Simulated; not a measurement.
**CO (carbon monoxide) at CCSDTQ/STO-3G**

Aim: the vertical ionisation energy of CO (carbon monoxide) at CCSDTQ/STO-3G, from 2 runs. 

The calculation is run with an electronic-structure code.

38 further runs of the same task are left out: 10 that didn't finish, 28 set aside as unsound or not needed.

**What was measured.**

From NIST CCCBDB, for the gas: vertical ionisation energy 14.01 eV.

The results are compared with them further down.

### Step 1. Starting point

CO: 2 atoms, total charge 0, spin state singlet. As SMILES, `[C-]#[O+]`. Geometry: relaxed at PBE0-D4/def2-TZVP.

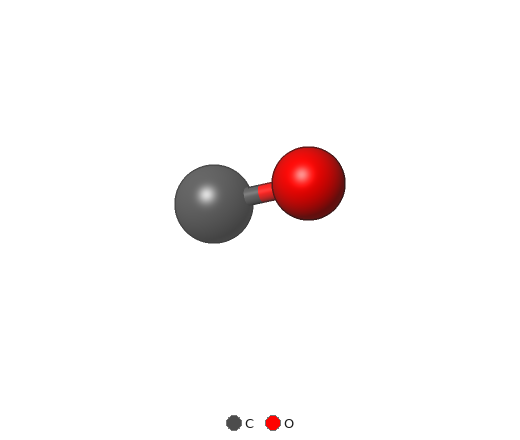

The structure, seen from a chosen angle (carbon dark grey, oxygen red).

### Step 2. The energy at CCSDTQ/STO-3G

Contents of molecule.yaml:

```yaml
crystal:
  periodic: [false, false, false]
  atoms:
    - {symbol: C, position_ang: [0.479900, -0.155100, 0.247200]}
    - {symbol: O, position_ang: [-0.479900, 0.155100, -0.247200]}
basis:
  gaussian: {orbitals: STO-3G}
magnetization: {spin_polarized: false, initial_magnetization: 0}
correlation: {method: ccsdtq, frozen_orbitals: {C: 1, O: 1}}
accuracy: high
scf: {omitted_lower_state_checks: [cluster_reference, increment]}
```

Run with:

```bash
$ dft run molecule.yaml --threads 1 --pin off --max-ram 2610MiB --events-out events.jsonl --progress --plain --runs-dir runs
```

Output, shortened:

```text
Warning: RAYON_NUM_THREADS=1 ignored (pool sized by the plan → 1); use --threads N
Functional definition: HF
  name "HF"
[...]
149 factors; integrals over basis functions are off by at most 8.6e-9 eV
[...]
mean field -3026.55936036 eV, -111.2240050175 hartree, gradient 4.8e-8 eV, S^2 0.000000; 0 other end points of the search recorded, 0 dependent functions left out
2 core orbitals not correlated: weight in the atoms' cores, before any rotation towards them, 1.000 or more for the frozen orbitals, at most 0.000 for the correlated occupied ones
reference -3026.55936036 eV, -111.2240050175 hartree; 5, 5 occupied and 3, 3 virtual orbitals, 149 factors
second order -3.45635769 eV of doubles, -0.00000000 eV of singles
cycle   1  -3.28602596 eV  change    1.7e-1 eV  update   1.1e-1
[...]
cycle  21  -3.73700609 eV  change   6.2e-10 eV  update  2.2e-10
Total energy: -3030.29636644 eV, -111.3613374582 hartree
Checks for a lower state left out: cluster_reference, increment
```

Run time: 1.9 s. Hardware: 1 thread of Intel Xeon Platinum 8375C at 2.90GHz (Ice Lake), shared host; peak memory 0.15 GiB.

### Step 3. The doublet cation, same level

Contents of run.yaml:

```yaml
crystal:
  periodic: [false, false, false]
  atoms:
    - symbol: C
      position_ang: [0.479900, -0.155100, 0.247200]
    - symbol: O
      position_ang: [-0.479900, 0.155100, -0.247200]
basis:
  gaussian:
    orbitals: STO-3G
total_charge: 1
magnetization:
  spin_polarized: true
  initial_magnetization: 1
correlation:
  method: ccsdtq
  frozen_orbitals: {C: 1, O: 1}
accuracy: high
scf:
  omitted_lower_state_checks: [cluster_reference, increment]
```

Run with:

```bash
$ dft run run.yaml --threads 1 --pin off --max-ram 2610MiB --events-out events.jsonl --progress --plain --runs-dir runs
```

Output, shortened:

```text
Warning: RAYON_NUM_THREADS=1 ignored (pool sized by the plan → 1); use --threads N
[... 2 set-up lines as earlier in the session ...]
[...]
149 factors; integrals over basis functions are off by at most 8.6e-9 eV
[...]
mean field -3015.51946353 eV, -110.8182962922 hartree, gradient 2.9e-8 eV, S^2 1.130857; 0 other end points of the search recorded, 0 dependent functions left out
2 core orbitals not correlated: weight in the atoms' cores, before any rotation towards them, 1.000 or more for the frozen orbitals, at most 0.000 for the correlated occupied ones
reference -3015.51946353 eV, -110.8182962922 hartree; 5, 4 occupied and 3, 4 virtual orbitals, 149 factors
second order -2.85290580 eV of doubles, -0.00000000 eV of singles
cycle   1  -2.99201683 eV  change   -1.4e-1 eV  update   1.0e-1
[...]
cycle  31  -3.99129925 eV  change  -2.3e-11 eV  update  2.0e-10
Total energy: -3019.51076278 eV, -110.9649738342 hartree
Checks for a lower state left out: cluster_reference, increment
```

It took 19 s on 1 thread of Intel Xeon Platinum 8375C at 2.90GHz (Ice Lake), shared host; peak memory 0.28 GiB.

### Step 4. Results

At CCSDTQ/STO-3G, 2 core orbitals frozen:

| quantity | value |
| --- | --- |
| singlet CO: total energy | -111.36134 Eh |
| singlet CO: correlation energy (2 core orbitals frozen) | -137.3 mEh |
| singlet CO: T1 diagnostic | 0.015 |
| doublet cation: total energy | -110.96497 Eh |
| doublet cation: correlation energy (2 core orbitals frozen) | -146.7 mEh |
| doublet cation: ⟨S²⟩ of the reference determinant | 1.131 |
| doublet cation: T1 diagnostic | 0.071 |
| vertical ionisation energy (to the doublet cation) | 10.786 eV |

What this shows: Removing an electron at fixed nuclei costs 10.79 eV (249 kcal/mol). The measured vertical value is 14.01 eV (NIST CCCBDB): this level is 3.22 eV (23 %) too low. In a minimal basis such a difference can be off by several eV, whatever the method. ⟨S²⟩ (doublet cation) is 1.13 where a pure doublet has 0.75: the reference is spin-contaminated.
